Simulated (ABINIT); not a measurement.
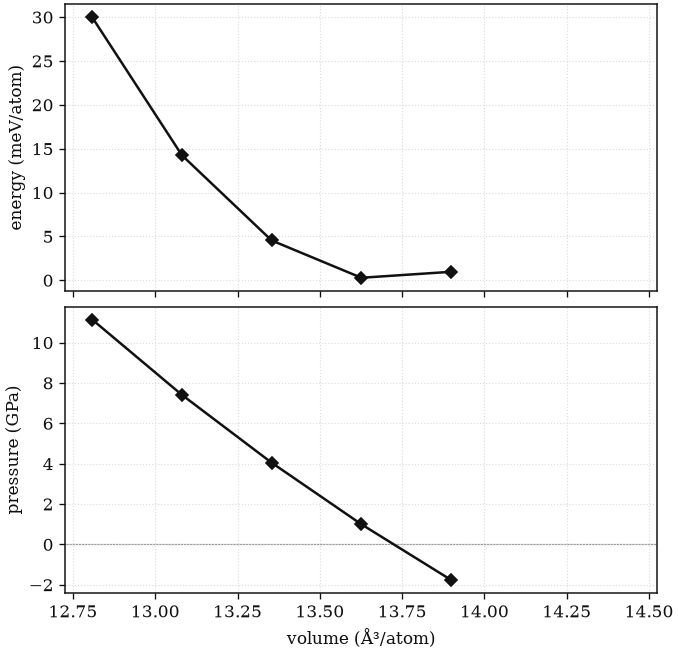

The picture above shows the energy and pressure against volume for BAs, space group F-43m (No. 216).

Cell as given: a = 3.378 Å, b = 3.378 Å, c = 3.378 Å, α = 60.00°, β = 60.00°, γ = 60.00°; 2 atoms.

How it was computed, with ABINIT 10.8.3: plane-wave DFT, no spin polarisation; energies at scaled volumes of the given cell, shape and fractions fixed, counted from the fit's minimum, third-order Birch-Murnaghan fit. Level: r2SCAN.

```tsv
setting	value
k mesh	6×6×6
occupations	Fermi–Dirac
smearing width	0.05 eV
potentials	unnamed-code NC r2SCAN
wave cutoff	1469 eV
```

The points at volume 14.17 Å³/atom and 14.44 Å³/atom are left out of the plot. What values does the calculation give there?

```
volume (Å³/atom)  energy (meV/atom)  pressure (GPa)
           14.17               6.15           -4.25
           14.44              15.32           -6.50
```

Keep in mind: pressures at fixed basis lie under the slope of the energies.

Run time: the r2SCAN equation of state behind this (2 atoms in its input) took 4.9 min of wall time on 4 MPI ranks of Intel Xeon 6975P-C (Granite Rapids). Command: `mpirun --bind-to none -np 4 abinit run.abi > log 2>&1`. The host was shared with other jobs.
